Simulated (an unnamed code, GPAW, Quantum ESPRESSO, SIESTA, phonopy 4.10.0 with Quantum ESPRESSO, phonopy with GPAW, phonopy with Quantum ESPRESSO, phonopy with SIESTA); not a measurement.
# ZrS2 (P-3m1): frozen phonons in the unit cell

Is this structure of ZrS2 (P-3m1) stable at the zone centre, and do the programs agree?

Method: DFT LDA, scalar-relativistic, plane waves, JTH PAW pseudopotentials (first level), in Quantum ESPRESSO 7.5.

**1. The starting structure**

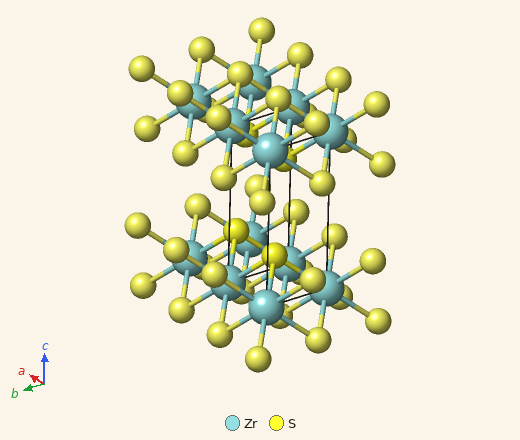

The starting structure, seen from a free direction (zirconium light teal, sulfur yellow). 2×1×1 cells are drawn. Some periodic images of atoms are drawn too.

**2. A first look**

A cheap run with smearing and empty bands tells whether the crystal has a gap, which sets the smearing width and the k meshes later on.

This step: DFT LDA, scalar-relativistic, plane waves, PAW; PAW set soft_1 (unnamed code).

input.yaml reads:

```yaml
crystal:
  lattice:
    - [3.6913825498, 0.0, 0.0]
    - [-1.8456912749, 3.1968310632, 0.0]
    - [0.0, 0.0, 6.04107701]
  atoms:
    - { symbol: Zr, position: [0.0, 0.0, 0.0] }
    - { symbol: S, position: [0.66666667, 0.33333333, 0.76209003] }
    - { symbol: S, position: [0.33333333, 0.66666667, 0.23790997] }
kpoints:
  mp_grid: { grid: [6, 6, 4] }
hamiltonian:
  xc: lda
  pseudopotentials: { kind: paw, paw: { folder: soft_1 }, xc_functional: pbe }
scf:
  occupations: { method: gaussian, width: 0.1 }
output:
  forces: true
  stress: true
  eigenvalues: true
```

On the command line:

```bash
> dft run input.yaml --threads 4 --pin off --max-ram 9216MiB --backend cpu --events-out ev --progress --plain --runs-dir out
```

Numbers of over 12 decimals in the logs are rounded to 6 here.

What it wrote:

```text
Engine: dft, x86_64-unknown-linux-gnu
Pseudopotentials: kind: paw
Pseudopotential: Zr, paw, valence charge 12, recommended cutoff 420 eV (normal), soft_1/Zr.paw
Pseudopotential: S, paw, valence charge 6, recommended cutoff 420 eV (normal), soft_1/S.paw
Functional definition: SPW92
  exchange = slater_x
  correlation = pw_c
Crystal: 3 atoms, lattice volume = 71.289 Å³
Basis set: ecut = 420 eV, 1389 PW (Γ)
Bands: 16, of which v1, the nominal top of the filled ones, is band 12 counted from 1 (11 counted from 0)
Symmetry: 12 space group operations
Space group: P-3m1 (ITA 164), of the structure as read, at distance tolerance 4.1e-5 Å
k-points: 24 of 144
Non-local potential: Zr, projectors of the file, l = 0: 3, l = 1: 2, l = 2: 2, l = 3: 1
Non-local potential: S, projectors of the file, l = 0: 2, l = 1: 2, l = 2: 1
PAW form: soft (Blöchl's): semilocal exchange-correlation on the pseudo side does not see the compensation charge
[...]
E_ewald      = -1268.283280
  E_core_change = 0.676796  (= ΣΔE_core)
  E_smearing   = -0.000000  (= −TS)
  E_closure    = -0.000000  (closes the sum)
  Σ components = -5821.200196   (vs F -5821.200196, Δ=0.00e0)
--- Forces (eV/Å), atoms counted from 1 ---
  atom   1  Zr     0.00000000    -0.00000000     0.00000000
  atom   2  S      0.00000000     0.00000000     0.30516030
  atom   3  S      0.00000000    -0.00000000    -0.30516030
  max |Σ_I F_I| component: 5.92e-31 eV/Å
--- Stress (GPa, compression-positive) ---
       -5.000354       0.000000      -0.000000
       -0.000000      -5.000354       0.000000
       -0.000000       0.000000      -3.423891
  P = ⅓ Tr σ = -4.4749 GPa (-44.749 kbar)
--- Band table (eV; the first three rows and the last of 24) ---
  k-point 0: bands = [... 8 lower, 3.4262, 6.1335, 6.1335, 6.1628, 7.6878, 7.6878, 8.5150, 11.1780]
  k-point 1: bands = [... 8 lower, 3.4399, 5.3930, 6.0829, 6.0829, 7.6744, 7.6744, 8.7329, 11.3231]
  k-point 2: bands = [... 8 lower, 3.4540, 4.5565, 6.0334, 6.0334, 7.6608, 7.6608, 8.8407, 11.4776]
  k-point 23: bands = [... 8 lower, 3.1246, 4.3274, 4.4628, 4.4628, 8.3854, 9.0362, 9.0362, 11.6687]
[key lines of the parts left out:]
SCF converged after 8 iterations
Free energy (F): -5821.200196 eV
Fermi energy:    6.647694 eV
```

Wall time 2.2 s (4 threads of Intel Xeon at 2.50GHz (Skylake/Cascade Lake), shared host); peak memory 0.34 GiB.

Numbers from this step:

- pressure: -4.475 GPa
- gap on the k-mesh: 0.9498 eV
- volume per atom: 23.76 Å³

A gap of 0.95 eV opens on this mesh, so the crystal is taken as an insulator; the start stands at -4.5 GPa.

**3. Relaxing the cell, Quantum ESPRESSO LDA**

A level has its own equilibrium cell, which is sought here; levels that aren't relaxed below take the first one's cell. Plane waves with JTH PAW potentials: the basis doesn't move with the atoms and converges with the cutoff.

This step: DFT LDA, scalar-relativistic, plane waves, JTH PAW pseudopotentials (Quantum ESPRESSO 7.5).

relax.py reads:

```python
import os
import numpy as np
from ase.io import read, write
from ase.calculators.espresso import Espresso, EspressoProfile
from ase.constraints import FixSymmetry
from ase.optimize import BFGS
from ase.filters import FrechetCellFilter

def calculator(label):
    return Espresso(profile=EspressoProfile(command='mpirun -n 4 pw.x -nk 4', pseudo_dir=os.path.abspath('pseudo')), directory=label,
                    pseudopotentials={'Zr': 'Zr.upf', 'S': 'S.upf'}, kpts=(9, 9, 4),
                    input_data=dict(ecutwfc=54.0, ecutrho=270.0, occupations='smearing', smearing='gaussian', degauss=0.002, conv_thr=1e-10,
                                    mixing_beta=0.7, electron_maxstep=200, tprnfor=True, tstress=True))

atoms = read('POSCAR')
atoms.set_constraint(FixSymmetry(atoms, symprec=1e-3))
atoms.calc = calculator('relax')
opt = BFGS(FrechetCellFilter(atoms), trajectory='relax.traj')
if not opt.run(fmax=0.002, steps=80):
    raise RuntimeError('relaxation not converged')
print('cell', atoms.cell.cellpar().round(4), 'volume per atom', round(atoms.get_volume() / len(atoms), 4))
```

POSCAR reads:

```
Zr S 
 1.0000000000000000
     3.6913825498000001    0.0000000000000000    0.0000000000000000
    -1.8456912749000001    3.1968310631999999    0.0000000000000000
     0.0000000000000000    0.0000000000000000    6.0410770100000004
 Zr  S  
   1   2
Direct
  0.0000000000000000  0.0000000000000000  0.0000000000000000
  0.6666666700000000  0.3333333300000000  0.7620900300000001
  0.3333333299999999  0.6666666699999999  0.2379099700000000
```

On the command line:

```bash
> python relax.py
```

What it wrote:

```text
[banners, grids, parts of the stress and lines that vanish by symmetry left out]
[clock times left out]
Step          Energy          fmax
BFGS:    0    -5813.109310        0.769092
BFGS:    1    -5813.129458        0.604061
BFGS:    2    -5813.155648        0.287476
BFGS:    3    -5813.158086        0.268550
[...]
BFGS:    9    -5813.194284        0.014714
BFGS:   10    -5813.194325        0.000988
cell [  3.5953   3.5953   5.6518  90.      90.     120.    ] volume per atom 21.0898
```

The steps of the relaxation:

```csv
step,energy less that of the first step (eV),largest force (eV/Å),volume (Å³)
1,0.0000,0.3027,71.29
2,-0.0201,0.1526,70.60
3,-0.0463,0.2902,68.51
4,-0.0488,0.2711,68.37
5,-0.0642,0.0200,66.51
6,-0.0647,0.0299,66.52
7,-0.0731,0.1152,65.96
8,-0.0807,0.1415,64.53
9,-0.0837,0.0825,63.53
10,-0.0850,0.0100,63.26
11,-0.0850,0.0004,63.27
```

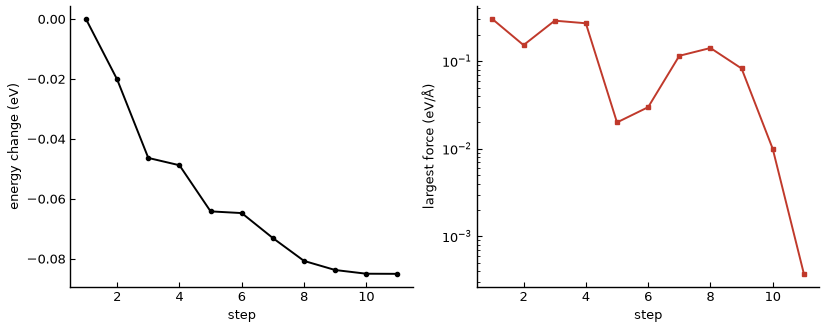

Energy and largest force along the relaxation.

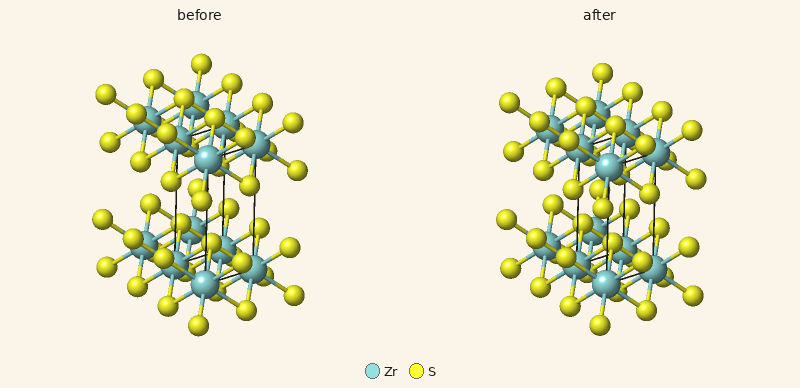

Before and after, at one scale.

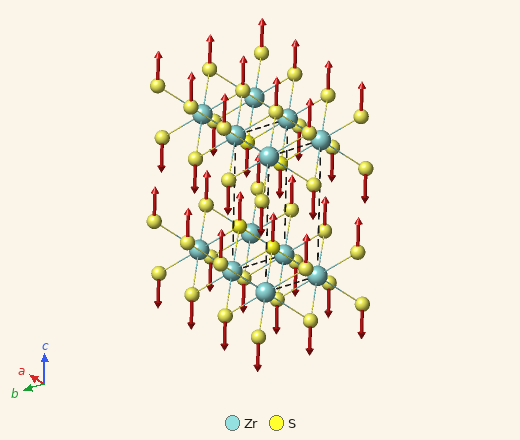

Displacements in the relaxation, exaggerated, measured against the changing cell; the longest in the cell stands for 0.11 Å. 2×1×1 cells are drawn. Some periodic images of atoms are drawn too.

```csv
"conventional cell, symmetrised",before,after,change
a (Å),3.691,3.595,-2.6 %
b (Å),3.691,3.595,-2.6 %
c (Å),6.041,5.652,-6.4 %
volume (Å³/atom),23.76,21.09,-11.2 %
```

The atoms that moved most (Å, as changes of fractional coordinates times the final cell):

| atom | dx | dy | dz | length |
| --- | --- | --- | --- | --- |
| S3 | 0.000 | 0.000 | 0.106 | 0.106 |
| S2 | 0.000 | 0.000 | -0.106 | 0.106 |

The relaxed structure:

```
CELL_PARAMETERS angstrom
3.59533 0.00000 0.00000
-1.79767 3.11365 0.00000
0.00000 0.00000 5.65177
ATOMIC_POSITIONS crystal
Zr 0.00000 0.00000 0.00000
S 0.66667 0.33333 0.74325
S 0.33333 0.66667 0.25675
```

Worked out from the results:

```
volume per atom : 21.09 Å³
```

The cutoff is raised for this step, since the stress converges more slowly than the forces and a low one would shrink the cell.

**4. Forces on displaced atoms, Quantum ESPRESSO LDA (own cell)**

At the zone centre all cells move alike, so single atoms of the unit cell are moved, by 0.02 Å along the few directions that symmetry leaves unlike.

forces.py reads:

```python
import os
import numpy as np
from ase.io import read, write
from ase.calculators.espresso import Espresso, EspressoProfile
from glob import glob

def calculator(label):
    return Espresso(profile=EspressoProfile(command='mpirun -n 4 pw.x -nk 4', pseudo_dir=os.path.abspath('pseudo')), directory=label,
                    pseudopotentials={'Zr': 'Zr.upf', 'S': 'S.upf'}, kpts=(9, 9, 4),
                    input_data=dict(ecutwfc=40.0, ecutrho=200.0, occupations='smearing', smearing='gaussian', degauss=0.002, conv_thr=1e-10,
                                    mixing_beta=0.7, electron_maxstep=200, tprnfor=True, tstress=False))

forces = []
for name in sorted(glob('POSCAR-*')):
    atoms = read(name, format='vasp')
    atoms.calc = calculator(name.replace('POSCAR', 'disp'))
    forces.append(atoms.get_forces())
    print(name, 'energy', round(atoms.get_potential_energy(), 6), 'eV  largest force', round(float(abs(forces[-1]).max()), 5), 'eV/A', flush=True)
np.save('forces.npy', np.array(forces))
```

POSCAR reads:

```
Zr S 
 1.0000000000000000
     3.5953342275424944    0.0000000000000000    0.0000000000000000
    -1.7976671137712472    3.1136507761475012    0.0000000000000000
     0.0000000000000000    0.0000000000000000    5.6517698999999988
 Zr  S  
   1   2
Direct
  0.0000000000000000  0.0000000000000000  0.0000000000000000
  0.6666666666666666  0.3333333333333333  0.7432491000000000
  0.3333333333333333  0.6666666666666666  0.2567509000000000
```

displace.py reads:

```python
import phonopy
from phonopy.interface.calculator import read_crystal_structure, write_supercells_with_displacements

cell, info = read_crystal_structure('POSCAR', interface_mode='vasp')
ph = phonopy.Phonopy(cell, supercell_matrix=[1, 1, 1], primitive_matrix='P')
ph.generate_displacements(distance=0.02)
write_supercells_with_displacements('vasp', ph.supercell, ph.supercells_with_displacements)
ph.save('phonopy_disp.yaml')
print(len(ph.supercells_with_displacements), 'displaced supercells of', len(ph.supercell), 'atoms')
```

On the command line:

```bash
> python displace.py
> python forces.py
```

What it wrote:

```text
POSCAR-001 energy -5813.179308 eV  largest force 0.24931 eV/A
POSCAR-002 energy -5813.179955 eV  largest force 0.16592 eV/A
POSCAR-003 energy -5813.179965 eV  largest force 0.16419 eV/A
```

The largest force components lie between 0.16 and 0.25 eV/Å. The forces are taken at 40 Ry, well under the cutoff of the relaxation, so they carry a larger basis error.

**5. Force constants by phonopy, Quantum ESPRESSO LDA (own cell)**

Forces over shifts give the constants, symmetry fills in the rest, and the drift of the forces is removed so that the acoustic modes vanish at Γ.

phonons.py reads:

```python
import numpy as np
import phonopy

ph = phonopy.load('phonopy_disp.yaml', produce_fc=False, is_nac=False)
f = np.load('forces.npy')
ph.forces = f - f.mean(axis=1, keepdims=True)
ph.produce_force_constants()
ph.symmetrize_force_constants()
ph.run_qpoints([[0, 0, 0]])
print('THz', np.round(ph.qpoints.frequencies[0], 3))
ph.set_irreps([0, 0, 0], degeneracy_tolerance=0.05)
ph.show_irreps()
```

On the command line:

```bash
> python phonons.py
```

What it wrote:

```text
THz [-0.    -0.     0.     4.947  4.947  7.659  7.659  9.634  9.792]

-------------------------------
  Irreducible representations
-------------------------------
q-point: [0. 0. 0.]
Point group: -3m
Point group at q-point: -3m

Original rotation matrices:

     1         2         3         4         5         6
 --------  --------  --------  --------  --------  --------
  1  0  0  -1  0  0   0 -1  0   0  1  0  -1  1  0   1 -1  0
  0  1  0   0 -1  0   1 -1  0  -1  1  0  -1  0  0   1  0  0
  0  0  1   0  0 -1   0  0  1   0  0 -1   0  0  1   0  0 -1

     7         8         9        10        11        12
 --------  --------  --------  --------  --------  --------
  0  1  0   0 -1  0   1 -1  0  -1  1  0  -1  0  0   1  0  0
  1  0  0  -1  0  0   0 -1  0   0  1  0  -1  1  0   1 -1  0
  0  0 -1   0  0  1   0  0 -1   0  0  1   0  0 -1   0  0  1

Transformation matrix:

 1.000 -0.000  0.000
 0.000  1.000  0.000
 0.000  0.000  1.000

Rotation matrices after transformation matrix:

     E         i        C3        S6        C3        S6
 --------  --------  --------  --------  --------  --------
  1  0  0  -1  0  0   0 -1  0   0  1  0  -1  1  0   1 -1  0
  0  1  0   0 -1  0   1 -1  0  -1  1  0  -1  0  0   1  0  0
  0  0  1   0  0 -1   0  0  1   0  0 -1   0  0  1   0  0 -1

    C2'       sgd       C2'       sgd       C2'       sgd
 --------  --------  --------  --------  --------  --------
  0  1  0   0 -1  0   1 -1  0  -1  1  0  -1  0  0   1  0  0
  1  0  0  -1  0  0   0 -1  0   0  1  0  -1  1  0   1 -1  0
  0  0 -1   0  0  1   0  0 -1   0  0  1   0  0 -1   0  0  1

Character table:

  1 (  -0.000): Not found. Try adjusting tolerance value in IRREPS.
    ( 3,   0.0) ( 3, 180.0) ( 0,   0.0) ( 0,   0.0) ( 0,   0.0) ( 0,   0.0)
    ( 1, 180.0) ( 1,   0.0) ( 1, 180.0) ( 1,   0.0) ( 1, 180.0) ( 1,   0.0)

  4 (   4.947): Eu
    ( 2,   0.0) ( 2, 180.0) ( 1, 180.0) ( 1,   0.0) ( 1, 180.0) ( 1,   0.0)
    ( 0,   0.0) ( 0,   0.0) ( 0,   0.0) ( 0,   0.0) ( 0,   0.0) ( 0,   0.0)

  6 (   7.659): Eg
    ( 2,   0.0) ( 2,   0.0) ( 1, 180.0) ( 1, 180.0) ( 1, 180.0) ( 1, 180.0)
    ( 0,   0.0) ( 0,   0.0) ( 0,   0.0) ( 0,   0.0) ( 0,   0.0) ( 0,   0.0)

  8 (   9.634): A1g
    ( 1,   0.0) ( 1,   0.0) ( 1,   0.0) ( 1,   0.0) ( 1,   0.0) ( 1,   0.0)
    ( 1,   0.0) ( 1,   0.0) ( 1,   0.0) ( 1,   0.0) ( 1,   0.0) ( 1,   0.0)

  9 (   9.792): A2u
    ( 1,   0.0) ( 1, 180.0) ( 1,   0.0) ( 1, 180.0) ( 1,   0.0) ( 1, 180.0)
    ( 1, 180.0) ( 1,   0.0) ( 1, 180.0) ( 1,   0.0) ( 1, 180.0) ( 1,   0.0)
```

Numbers from this step:

```
highest optical zone-centre mode (no LO-TO term) : 326.6 cm⁻¹
lowest optical zone-centre mode                  : 165.0 cm⁻¹
```

No LO-TO term; unit eigenvectors of the mass-weighted matrix. The modes at Γ (shares of kinetic energy by element, %):

```csv
mode,frequency (cm⁻¹),Zr %,S %
1,0.0,59,41
2,0.0,59,41
3,0.0,59,41
4,165.0,41,59
5,165.0,41,59
6,255.5,0,100
7,255.5,0,100
8,321.4,0,100
9,326.6,41,59
```

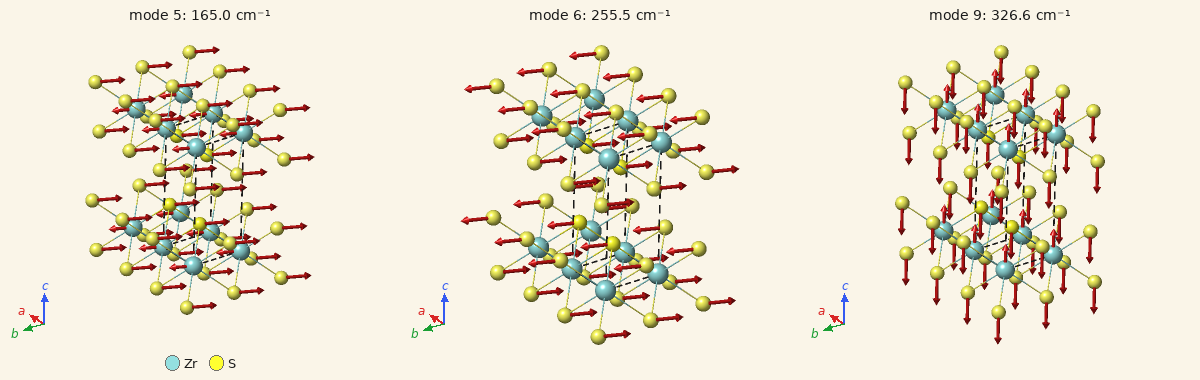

Displacement patterns of modes 5, 6 and 9 at Γ; arrows are exaggerated. 2×1×1 cells are drawn. Some periodic images of atoms are drawn too.

The lowest optical mode at Γ lies at 165 cm⁻¹.

**6. The level's own cell, GPAW LDA**

A level has its own equilibrium cell, which is sought here; levels that aren't relaxed below take the first one's cell. Plane waves don't move with the atoms and converge with the cutoff; the PAW setups add fixed atomic parts.

This step: DFT LDA, scalar-relativistic, plane waves, GPAW PAW setups (GPAW 26.7.0).

relax.py reads:

```python
import os
import numpy as np
from ase.io import read, write
from gpaw import GPAW, PW, FermiDirac
from ase.constraints import FixSymmetry
from ase.optimize import BFGS
from ase.filters import FrechetCellFilter

def calculator(label):
    return GPAW(mode=PW(650), xc='LDA', kpts={'size': (9, 9, 6), 'gamma': True}, occupations=FermiDirac(0.01),
                convergence={'forces': 1e-4, 'density': 1e-7}, maxiter=200, txt=label + '.txt')

atoms = read('POSCAR')
atoms.set_constraint(FixSymmetry(atoms, symprec=1e-3))
atoms.calc = calculator('relax')
opt = BFGS(FrechetCellFilter(atoms), trajectory='relax.traj')
if not opt.run(fmax=0.002, steps=80):
    raise RuntimeError('relaxation not converged')
print('cell', atoms.cell.cellpar().round(4), 'volume per atom', round(atoms.get_volume() / len(atoms), 4))
```

POSCAR is that of step 4.

On the command line:

```bash
> mpirun -n 4 gpaw python relax.py
```

What it wrote:

```text
[clock times left out]
Step          Energy          fmax
BFGS:    0      -22.351293        0.058898
BFGS:    1      -22.351434        0.042678
BFGS:    2      -22.351526        0.009490
BFGS:    3      -22.351528        0.009275
BFGS:    4      -22.351511        0.004601
BFGS:    5      -22.351510        0.004958
BFGS:    6      -22.351503        0.006127
BFGS:    7      -22.351492        0.004678
BFGS:    8      -22.351490        0.001580
cell [  3.5902   3.5902   5.6412  90.      90.     120.    ] volume per atom 20.9904
cell [  3.5902   3.5902   5.6412  90.      90.     120.    ] volume per atom 20.9904
cell [  3.5902   3.5902   5.6412  90.      90.     120.    ] volume per atom 20.9904
cell [  3.5902   3.5902   5.6412  90.      90.     120.    ] volume per atom 20.9904
```

Step by step:

```csv
step,energy less that of the first step (eV),largest force (eV/Å),volume (Å³)
1,0.0000,0.0445,63.27
2,-0.0001,0.0273,63.22
3,-0.0002,0.0095,63.10
4,-0.0002,0.0093,63.10
5,-0.0002,0.0017,63.02
6,-0.0002,0.0011,63.02
7,-0.0002,0.0026,63.00
8,-0.0002,0.0032,62.99
9,-0.0002,0.0016,62.97
```

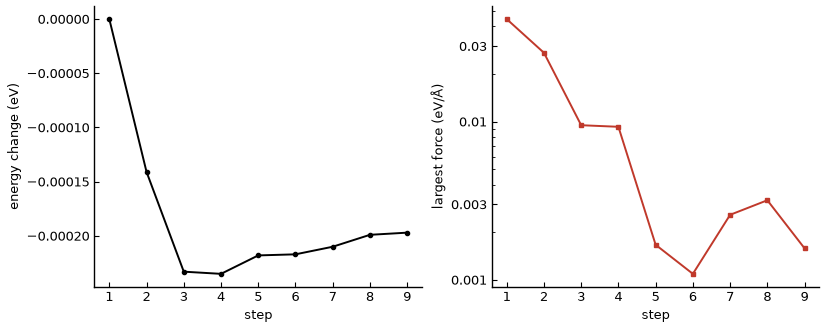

Energy and largest force along the relaxation.

```
conventional cell, symmetrised  before  after  change
                         a (Å)   3.595  3.590  -0.1 %
                         b (Å)   3.595  3.590  -0.1 %
                         c (Å)   5.652  5.641  -0.2 %
              volume (Å³/atom)   21.09  20.99  -0.5 %
```

The relaxed structure:

```
Zr S
1.0
     3.59019    0.00000    0.00000
    -1.79510    3.10920    0.00000
     0.00000    0.00000    5.64124
Zr S
1 2
Direct
  0.00000 0.00000 0.00000
  0.66667 0.33333 0.74303
  0.33333 0.66667 0.25697
```

Worked out from the results:

- volume per atom: 20.99 Å³

Its volume is 0.5 % below that of the first level. The cutoff is raised for this step, since the stress converges more slowly than the forces and a low one would shrink the cell.

**7. Displaced cells, GPAW LDA (own cell)**

forces.py reads:

```python
import os
import numpy as np
from ase.io import read, write
from gpaw import GPAW, PW, FermiDirac
from glob import glob
from ase.parallel import parprint, world

def calculator(label):
    return GPAW(mode=PW(600), xc='LDA', kpts={'size': (9, 9, 6), 'gamma': True}, occupations=FermiDirac(0.01),
                convergence={'forces': 1e-4, 'density': 1e-7}, maxiter=200, txt=label + '.txt')

forces = []
for name in sorted(glob('POSCAR-*')):
    atoms = read(name, format='vasp')
    atoms.calc = calculator(name.replace('POSCAR', 'disp'))
    forces.append(atoms.get_forces())
    parprint(name, 'energy', round(atoms.get_potential_energy(), 6), 'eV  largest force', round(float(abs(forces[-1]).max()), 5), 'eV/A', flush=True)
if world.rank == 0:
    np.save('forces.npy', np.array(forces))
```

POSCAR reads:

```
Zr S 
 1.0000000000000000
     3.5901934064090351    0.0000000000000000    0.0000000000000000
    -1.7950967032045178    3.1091986944496135    0.0000000000000000
     0.0000000000000000    0.0000000000000000    5.6412430000000002
 Zr  S  
   1   2
Direct
  0.0000000000000000  0.0000000000000000  0.0000000000000000
  0.6666666666666667  0.3333333333333333  0.7430290000000001
  0.3333333333333334  0.6666666666666666  0.2569710000000000
```

displace.py is that of step 4.

On the command line:

```bash
> python displace.py
> mpirun -n 4 gpaw python forces.py
```

What it wrote:

```text
POSCAR-001 energy -22.344593 eV  largest force 0.24716 eV/A
POSCAR-002 energy -22.345224 eV  largest force 0.16501 eV/A
POSCAR-003 energy -22.345218 eV  largest force 0.16422 eV/A
```

Worked out from the results:

```
net force left over, by displaced cell : 0, 1.00e-5, 0 eV/Å
```

The largest force components lie between 0.16 and 0.25 eV/Å.

(Continued in part 2 of 2.)

[Host names and launcher messages were left out of these logs when they were recorded.]

[Logs are printed without paths, hosts, clocks, repeated set-up lines and the standing remarks that a program may print on its own settings, such as how far it seeks lower states.]

[Hosts, paths, dates, database ids (printed as entryN), source tags and the programs' standing remarks are cut or masked in the printed files.]
